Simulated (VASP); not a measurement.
# A VASP study of Co2Si (LDA): structure first, properties next, part 5 of 8

Wanted: the relaxed cell of Co2Si and its properties. The start is a cell from a database of measured crystal structures.

VASP 6.6.1; LDA, spin-polarised from a ferromagnetic start; plane waves and PAW (Co, Si).

So far. Step 4 (Density, ELF and potential (LDA)): In this run the pressure is 0.33 GPa, with stress components up to 0.35 GPa and forces up to 0.009 eV/Å, so either the cell is not fully relaxed at these settings or the loop stopped before the stress settled. Step 5 (Band structure (LDA)): At the settings of the relaxation, from a rebuilt basis or a loop that stopped before the stress settled, the cell is under a pressure of 0.3 GPa.

## Step 6: Density of states (LDA)

Here the states are counted by energy and projected on the atoms. The mesh is finer than in the run before.

Input file INCAR:

```
SYSTEM = Co2Si
PREC = Accurate
ENCUT = 400
EDIFF = 1E-06
NELM = 100
ISMEAR = -5
SIGMA = 0.2
LREAL = .FALSE.
ALGO = Normal
GGA = CA
NBANDS = 88
ISPIN = 2
MAGMOM = 2 2 2 2 2 2 2 2 0 0 0 0
LASPH = .TRUE.
LMAXMIX = 4
LORBIT = 11
LWAVE = .FALSE.
LCHARG = .FALSE.
KPAR = 8
NEDOS = 2001
```

Input file POSCAR:

```
Co2Si
1.0
    4.7585978394      0.0000000000      0.0000000000
    0.0000000000      3.6340139510      0.0000000000
    0.0000000000      0.0000000000      6.9083654600
Co Si
8 4
Direct
    0.9612816497      0.7500000000      0.2190710225
    0.0387183503      0.2500000000      0.7809289775
    0.5387183503      0.2500000000      0.7190710225
    0.4612816497      0.7500000000      0.2809289775
    0.8269580259      0.7500000000      0.5652619719
    0.1730419741      0.2500000000      0.4347380281
    0.6730419741      0.2500000000      0.0652619719
    0.3269580259      0.7500000000      0.9347380281
    0.3003515370      0.7500000000      0.6051071755
    0.6996484630      0.2500000000      0.3948928245
    0.1996484630      0.2500000000      0.1051071755
    0.8003515370      0.7500000000      0.8948928245
```

Input file KPOINTS:

```
Automatic mesh
0
Gamma
8 11 6
0 0 0
```

PAW data sets: Co and Si (LDA family, release 64).

Run with:

```console
$ mpirun -np 8 vasp_std
```

What it wrote:

```text
[... set-up lines as in an earlier step ...]
 entering main loop
       N       E                     dE             d eps       ncg     rms          rms(c)
DAV:   1     0.633173220919E+03    0.63317E+03   -0.26861E+04 42256   0.105E+03
DAV:   2    -0.222618983327E+02   -0.65544E+03   -0.58902E+03 42248   0.271E+02
DAV:   3    -0.102758118100E+03   -0.80496E+02   -0.68800E+02 44552   0.107E+02
DAV:   4    -0.106235135817E+03   -0.34770E+01   -0.34326E+01 48592   0.249E+01
DAV:   5    -0.106325539821E+03   -0.90404E-01   -0.90356E-01 56960   0.315E+00    0.416E+01
DAV:   6    -0.107399430975E+03   -0.10739E+01   -0.55252E+01 52864   0.876E+01    0.303E+01
DAV:   7    -0.994901659773E+02    0.79093E+01   -0.37569E+01 51008   0.795E+01    0.254E+01
DAV:   8    -0.989857323551E+02    0.50443E+00   -0.16389E+01 52800   0.636E+01    0.207E+01
DAV:   9    -0.961523463058E+02    0.28334E+01   -0.40555E+00 55720   0.282E+01    0.438E+00
DAV:  10    -0.961502281317E+02    0.21182E-02   -0.79356E-01 52736   0.490E+00    0.225E+00
DAV:  11    -0.961317146557E+02    0.18513E-01   -0.64915E-02 55440   0.197E+00    0.996E-01
DAV:  12    -0.961278628308E+02    0.38518E-02   -0.87786E-03 54000   0.589E-01    0.337E-01
DAV:  13    -0.961274151100E+02    0.44772E-03   -0.94289E-04 50856   0.155E-01    0.187E-01
DAV:  14    -0.961273831801E+02    0.31930E-04   -0.84772E-05 54624   0.621E-02    0.905E-02
DAV:  15    -0.961274037802E+02   -0.20600E-04   -0.28408E-05 50848   0.310E-02    0.316E-02
DAV:  16    -0.961274087905E+02   -0.50103E-05   -0.10958E-05 48384   0.242E-02    0.132E-02
DAV:  17    -0.961274136495E+02   -0.48590E-05   -0.16056E-06 31912   0.886E-03    0.467E-03
DAV:  18    -0.961274160955E+02   -0.24460E-05   -0.44666E-07 25984   0.326E-03    0.216E-03
DAV:  19    -0.961274163726E+02   -0.27706E-06   -0.99515E-08 25192   0.147E-03
   1 F= -.96127416E+02 E0= -.96127416E+02  d E =0.000000E+00  mag=     1.2126
 -----------------------------------------------------------------------------
|                                                                             |
|           W    W    AA    RRRRR   N    N  II  N    N   GGGG   !!!           |
|           W    W   A  A   R    R  NN   N  II  NN   N  G    G  !!!           |
|           W    W  A    A  R    R  N N  N  II  N N  N  G       !!!           |
|           W WW W  AAAAAA  RRRRR   N  N N  II  N  N N  G  GGG   !            |
|           WW  WW  A    A  R   R   N   NN  II  N   NN  G    G                |
|           W    W  A    A  R    R  N    N  II  N    N   GGGG   !!!           |
|                                                                             |
|     Tetrahedron method does not include variations of the Fermi             |
|     occupations, so forces and stress will be inaccurate. We suggest        |
|     using a different smearing scheme ISMEAR = 1 or 2 for metals in         |
|     relaxations.                                                            |
|                                                                             |
 -----------------------------------------------------------------------------
```

The job ended after 3.1 min (8 MPI ranks of AMD EPYC 9R45, shared host; peak memory 8.2 GiB; 24 min of CPU time).

Parts of OUTCAR (step 6):

```text
   k-points           NKPTS =    120   k-points in BZ     NKDIM =    120   number of bands    NBANDS=     88

   NELECT =      88.0000    total number of electrons

 E-fermi :  12.4347

 spin component 1
 k-point     1 :       0.0000    0.0000    0.0000
  band No.  band energies     occupation
    ...
     41      12.0186      1.00000
     42      12.0262      1.00000
     43      12.1908      1.00000
     44      12.2860      1.00000
     45      12.3913      0.99179
     46      12.4276      0.00271
     47      12.8867      0.00000
     48      13.3940      0.00000
     49      14.2092      0.00000
     50      14.5954      0.00000
    ...

 k-point     2 :       0.1250    0.0000    0.0000
  band No.  band energies     occupation
    ...
     41      11.9749      1.00000
     42      12.1495      1.00000
     43      12.1581      1.00000
     44      12.2113      1.00000
     45      12.4245      0.91877
     46      12.6833     -0.00052
     47      12.7445      0.00000
     48      13.6196      0.00000
     49      14.5600      0.00000
     50      14.9183      0.00000
    ...

  Total        0.2724161      0.4374358      0.2480847      0.0000000      0.0000000      0.0000000
  in kB        3.6534434      5.8665663      3.3271296      0.0000000      0.0000000      0.0000000
  external PRESSURE =       4.2823798 kB  Pullay stress =       0.0000000 kB

 POSITION                                       TOTAL-FORCE (eV/Angst)
 -----------------------------------------------------------------------------------
      4.57435      2.72551      1.51342         0.006737      0.000000      0.019861
      0.18425      0.90850      5.39494        -0.006737     -0.000000     -0.019861
      2.56354      0.90850      4.96761        -0.006737     -0.000000      0.019861
      2.19505      2.72551      1.94076         0.006737      0.000000     -0.019861
      3.93516      2.72551      3.90504         0.000620     -0.000000     -0.003977
      0.82344      0.90850      3.00333        -0.000620      0.000000      0.003977
      3.20274      0.90850      0.45085        -0.000620      0.000000     -0.003977
      1.55586      2.72551      6.45751         0.000620      0.000000      0.003977
      1.42925      2.72551      4.18030         0.005737     -0.000000     -0.009829
      3.32935      0.90850      2.72806        -0.005737      0.000000      0.009829
      0.95005      0.90850      0.72612        -0.005737     -0.000000     -0.009829
      3.80855      2.72551      6.18225         0.005737      0.000000      0.009829
 -----------------------------------------------------------------------------------
    total drift:                                0.000000      0.000000      0.000000

  FREE ENERGIE OF THE ION-ELECTRON SYSTEM (eV)
  ---------------------------------------------------
  free  energy   TOTEN  =       -96.1274163726 eV

  energy  without entropy=      -96.1274163726  energy(sigma->0) =      -96.12741637

 magnetization (x)
# of ion       s       p       d       tot
------------------------------------------
    1       -0.000  -0.003   0.205   0.202
    2       -0.000  -0.003   0.205   0.202
    3       -0.000  -0.003   0.205   0.202
    4       -0.000  -0.003   0.205   0.202
    5       -0.002  -0.005   0.126   0.119
    6       -0.002  -0.005   0.126   0.119
    7       -0.002  -0.005   0.126   0.119
    8       -0.002  -0.005   0.126   0.119
    9       -0.002  -0.007   0.000  -0.008
   10       -0.002  -0.007   0.000  -0.008
   11       -0.002  -0.007   0.000  -0.008
   12       -0.002  -0.007   0.000  -0.008
--------------------------------------------------
tot         -0.014  -0.058   1.323   1.251

[... 7 parts as in an earlier step ...]

[... 14 further parts left out ...]
```

The magnetic state follows from one typed start and may not be the lowest. With tetrahedra the forces and stress of a metal are not exact derivatives of the energy.

This step gave:

```
SCF cycles                                        : 19
irreducible k-points                              : 120
free energy (TOTEN)                               : -96.1274 eV
Fermi energy                                      : 12.43 eV
pressure                                          : 0.4282 GPa
moment of the cell, from the last line of the log : 1.213 μB
DOS at the Fermi level                            : 10.25 states/eV/cell
```

Spin moment in the PAW sphere by atom:

```tsv
atom	spin moment in the PAW sphere (μB)
Co1	0.202
Co2	0.202
Co3	0.202
Co4	0.202
Co5	0.119
Co6	0.119
Co7	0.119
Co8	0.119
Si9	-0.008
Si10	-0.008
Si11	-0.008
Si12	-0.008
```

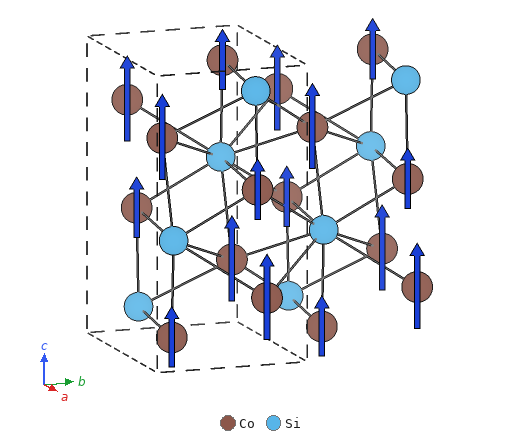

Spin moment in the PAW sphere as arrows, the longest 0.202 μB. Up and down stand for the sign. Arrows give size and sign along the axis of quantisation, drawn up and down the page. 1×2×1 cells are drawn.

The density of states has structure finer than the step of the table below, so its rows give means over 1 eV, whole bins alone (the curve runs from -12.0 to 2.95 eV). Peaks (eV: height): total down -2.7: 10.9, -1.5: 10.5, -1.2: 11.3, -0.8: 15.5; total up -2.9: 12.2, -1.3: 12.3, -0.9: 16.7, -0.1: 8.98; Co d up -2.9: 9.75, -1.3: 11.0, -0.9: 15.2, -0.5: 8.57; Co d down -1.5: 9.41, -1.2: 10.1, -0.8: 14.1, 0.2: 9.26; Co p up -4.8: 0.462, -4.0: 0.634, -3.6: 0.702, -2.9: 0.644.

States under -12.0 eV and over 3.0 eV are left out. Density of states against energy, zero at the Fermi level; means over each step; 7 of 12 lines; values in states/eV/cell:

```tsv
energy (eV)	total down	total up	Co d up	Co d down	Co p up	Co p down	Si p up
-11	0.736	0.734	0.0165	0.0164	0.0658	0.0659	0.0140
-10	0.908	0.909	0.0495	0.0487	0.114	0.114	0.0201
-9	1.56	1.56	0.208	0.203	0.208	0.207	0.0294
-8	0.414	0.408	0.0892	0.0891	0.0461	0.0471	0.00558
-7	1.07	1.12	0.214	0.197	0.0989	0.0954	0.160
-6	1.97	1.99	0.588	0.555	0.183	0.183	0.280
-5	3.00	3.20	1.47	1.31	0.296	0.287	0.406
-4	5.07	5.42	3.25	2.91	0.495	0.485	0.496
-3	6.80	7.06	5.56	5.22	0.391	0.406	0.217
-2	7.53	7.77	6.66	6.40	0.292	0.301	0.143
-1	10.8	10.7	9.69	9.72	0.262	0.276	0.0877
0	6.09	5.71	5.13	5.54	0.181	0.171	0.0818
1	2.64	2.25	1.63	2.03	0.193	0.186	0.132
2	1.91	1.83	1.05	1.15	0.230	0.225	0.174
```

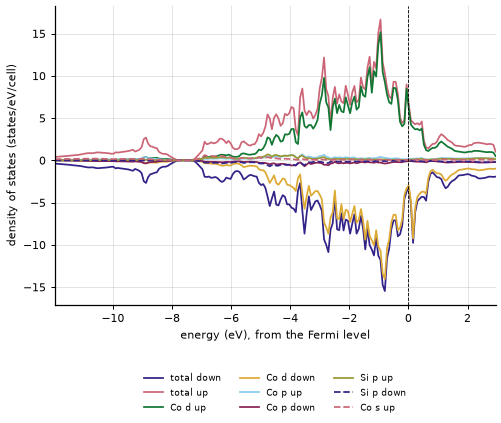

Density of states, plotted against energy. Down spins are drawn negative.

The finer mesh and the other smearing move the Fermi level by -0.01 eV from the 6×7×4 run, a small shift, which tests the Fermi level alone. Of the states within 0.3 eV of the Fermi level, the largest shares in the PAW spheres are Co d 91 %. The rest lies in smaller channels or between the spheres.

## Step 7: Volume scan with LDA, volume scale 0.94

An equation of state needs energies on both sides of the minimum, all on one mesh and cutoff.

INCAR, as its differences from that of step 6:

```diff
@@ -5,3 +5,3 @@
 NELM = 100
-ISMEAR = -5
+ISMEAR = 1
 SIGMA = 0.2
@@ -10,3 +10,3 @@
 GGA = CA
-NBANDS = 88
+NBANDS = 72
 ISPIN = 2
@@ -19,2 +19,2 @@
 KPAR = 8
-NEDOS = 2001
+ISIF = 2
```

POSCAR, as its differences from that of step 6:

```diff
@@ -2,5 +2,5 @@
 1.0
-    4.7585978394      0.0000000000      0.0000000000
-    0.0000000000      3.6340139510      0.0000000000
-    0.0000000000      0.0000000000      6.9083654600
+    4.6614563404      0.0000000000      0.0000000000
+    0.0000000000      3.5598295853      0.0000000000
+    0.0000000000      0.0000000000      6.7673388385
 Co Si
```

Input file KPOINTS:

```
Automatic mesh
0
Gamma
6 7 4
0 0 0
```

Run with:

```console
$ mpirun -np 8 vasp_std
```

What it wrote:

```text
[... set-up lines as in an earlier step ...]
 entering main loop
       N       E                     dE             d eps       ncg     rms          rms(c)
DAV:   1     0.644371624666E+03    0.64437E+03   -0.28950E+04 13824   0.130E+03
DAV:   2    -0.298441731426E+02   -0.67422E+03   -0.62117E+03 13824   0.322E+02
DAV:   3    -0.102637213879E+03   -0.72793E+02   -0.63989E+02 14704   0.126E+02
DAV:   4    -0.105488775863E+03   -0.28516E+01   -0.28228E+01 16136   0.274E+01
DAV:   5    -0.105574162701E+03   -0.85387E-01   -0.85353E-01 18712   0.389E+00    0.450E+01
DAV:   6    -0.104874496577E+03    0.69967E+00   -0.82865E+01 16832   0.104E+02    0.276E+01
DAV:   7    -0.994536018123E+02    0.54209E+01   -0.46764E+01 16280   0.101E+02    0.267E+01
DAV:   8    -0.979755549560E+02    0.14780E+01   -0.20854E+01 16856   0.801E+01    0.183E+01
DAV:   9    -0.957697572897E+02    0.22058E+01   -0.36872E+00 17920   0.327E+01    0.456E+00
DAV:  10    -0.956871628426E+02    0.82594E-01   -0.75675E-01 16912   0.651E+00    0.221E+00
DAV:  11    -0.956696921532E+02    0.17471E-01   -0.87617E-02 17648   0.261E+00    0.986E-01
DAV:  12    -0.956672317239E+02    0.24604E-02   -0.12825E-02 15792   0.841E-01    0.397E-01
DAV:  13    -0.956674686570E+02   -0.23693E-03   -0.15191E-03 18672   0.262E-01    0.268E-01
DAV:  14    -0.956676588929E+02   -0.19024E-03   -0.29894E-04 20144   0.135E-01    0.167E-01
DAV:  15    -0.956679435955E+02   -0.28470E-03   -0.34378E-04 18992   0.173E-01    0.126E-01
DAV:  16    -0.956680813745E+02   -0.13778E-03   -0.18294E-04 18960   0.103E-01    0.807E-02
DAV:  17    -0.956681821177E+02   -0.10074E-03   -0.72866E-05 20120   0.702E-02    0.676E-02
DAV:  18    -0.956682963443E+02   -0.11423E-03   -0.21250E-04 17600   0.143E-01    0.455E-02
DAV:  19    -0.956683589897E+02   -0.62645E-04   -0.22952E-04 18784   0.131E-01    0.240E-02
DAV:  20    -0.956683772385E+02   -0.18249E-04   -0.93012E-05 20120   0.685E-02    0.126E-02
DAV:  21    -0.956683804203E+02   -0.31819E-05   -0.27027E-05 16736   0.482E-02    0.650E-03
DAV:  22    -0.956683813014E+02   -0.88104E-06   -0.10041E-05 14696   0.183E-02    0.325E-03
DAV:  23    -0.956683815371E+02   -0.23567E-06   -0.29375E-06  9232   0.182E-02
   1 F= -.95668382E+02 E0= -.95661890E+02  d E =-.194738E-01  mag=    -0.0011
```

It took 75 s on 8 MPI ranks; peak memory 3.5 GiB; 9.9 min of CPU time.

From OUTCAR (step 7):

```text
   ENCUT  =  400.0 eV  29.40 Ry    5.42 a.u.   7.60  5.81 11.04*2*pi/ulx,y,z

   NELECT =      88.0000    total number of electrons

 E-fermi :  13.4991

 spin component 1
 k-point     1 :       0.0000    0.0000    0.0000
  band No.  band energies     occupation
    ...
     40      13.0496      1.00331
     41      13.0942      1.00738
     42      13.1106      1.00959
     43      13.2906      1.02899
     44      13.4350      0.75625
     45      13.5546      0.27497
     46      13.5823      0.17942
     47      14.0614     -0.00026
     48      14.6433     -0.00000
     49      15.5169     -0.00000
    ...

 k-point     2 :       0.1667    0.0000    0.0000
  band No.  band energies     occupation
    ...
     40      12.9051      1.00011
     41      12.9909      1.00096
     42      13.2390      1.03466
     43      13.2704      1.03432
     44      13.3660      0.94730
     45      13.5764      0.19845
     46      13.8252     -0.02165
     47      14.0258     -0.00062
     48      15.0649     -0.00000
     49      16.1244     -0.00000
    ...

  Total       13.6910567     14.9758714     14.3050539     -0.0000000      0.0000000      0.0000000
  in kB      195.3344306    213.6652685    204.0945132     -0.0000000      0.0000000      0.0000000
  external PRESSURE =     204.3647375 kB  Pullay stress =       0.0000000 kB

 POSITION                                       TOTAL-FORCE (eV/Angst)
 -----------------------------------------------------------------------------------
      4.48097      2.66987      1.48253        -0.045288      0.000000      0.113958
      0.18048      0.88996      5.28481         0.045288      0.000000     -0.113958
      2.51121      0.88996      4.86620         0.045288     -0.000000      0.113958
      2.15024      2.66987      1.90114        -0.045288      0.000000     -0.113958
      3.85483      2.66987      3.82532        -0.017017      0.000000      0.015496
      0.80663      0.88996      2.94202         0.017017     -0.000000     -0.015496
      3.13736      0.88996      0.44165         0.017017      0.000000      0.015496
      1.52410      2.66987      6.32569        -0.017017     -0.000000     -0.015496
      1.40008      2.66987      4.09497         0.114845      0.000000     -0.016815
      3.26138      0.88996      2.67237        -0.114845      0.000000      0.016815
      0.93065      0.88996      0.71130        -0.114845      0.000000     -0.016815
      3.73080      2.66987      6.05604         0.114845     -0.000000      0.016815
 -----------------------------------------------------------------------------------
    total drift:                                0.000000     -0.000000      0.000000

  FREE ENERGIE OF THE ION-ELECTRON SYSTEM (eV)
  ---------------------------------------------------
  free  energy   TOTEN  =       -95.6683815371 eV

  energy  without entropy=      -95.6489077345  energy(sigma->0) =      -95.66189027

 magnetization (x)
# of ion       s       p       d       tot
------------------------------------------
    1       -0.000  -0.000   0.000   0.000
    2       -0.000  -0.000   0.000   0.000
    3       -0.000  -0.000   0.000   0.000
    4       -0.000  -0.000   0.000   0.000
    5       -0.000  -0.000   0.000   0.000
    6       -0.000  -0.000   0.000   0.000
    7       -0.000  -0.000   0.000   0.000
    8       -0.000  -0.000   0.000   0.000
    9        0.000   0.000   0.000   0.000
   10        0.000   0.000   0.000   0.000
   11        0.000   0.000   0.000   0.000
   12        0.000   0.000   0.000   0.000
--------------------------------------------------
tot          0.000  -0.000   0.000   0.000

[... 4 parts as in an earlier step ...]

[... 17 further parts left out ...]
```

The scan keeps the cell's shape and the fractional positions fixed.

This step gave:

```yaml
scf_cycles: 23
bands: 72
irreducible_k_points: 48
free_energy_toten: -95.6684 eV
energy_at_zero_smearing: -95.6619 eV
fermi_energy: 13.50 eV
pressure: 20.44 GPa
moment_of_the_cell_from_the_last_line_of_the_log: 0 μB
```

The spin moment in the PAW sphere vanishes on all atoms.

Force by atom:

```tsv
atom	x (eV/Å)	y (eV/Å)	z (eV/Å)	size
Co1	-0.045	0.000	0.114	0.123
Co2	0.045	0.000	-0.114	0.123
Co3	0.045	0.000	0.114	0.123
Co4	-0.045	0.000	-0.114	0.123
Co5	-0.017	0.000	0.015	0.023
Co6	0.017	0.000	-0.015	0.023
Co7	0.017	0.000	0.015	0.023
Co8	-0.017	0.000	-0.015	0.023
Si9	0.115	0.000	-0.017	0.116
Si10	-0.115	0.000	0.017	0.116
Si11	-0.115	0.000	-0.017	0.116
Si12	0.115	0.000	0.017	0.116
```

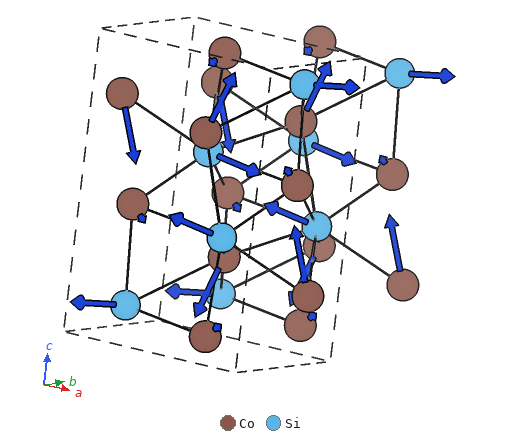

Force as arrows, the longest 0.123 eV/Å. 1×2×1 cells are drawn.

The pressure here is 20.44 GPa.

(Continued in part 6 of 8.)

[Lines on the potential files, build, host, timing and source positions are cut from VASP's logs without a mark.]

[Logs are printed without paths, hosts, clocks, repeated set-up lines and the standing remarks that a program may print on its own settings, such as how far it seeks lower states.]

[Hosts, paths, dates, database ids (printed as entryN), source tags and the programs' standing remarks are cut or masked in the printed files.]

[A measured line is paired with the nearest computed mode of its activity, which favours agreement.]

[In band tables of VASP the shares of atoms and orbitals are scaled to a sum of 1 inside the atoms' spheres.]
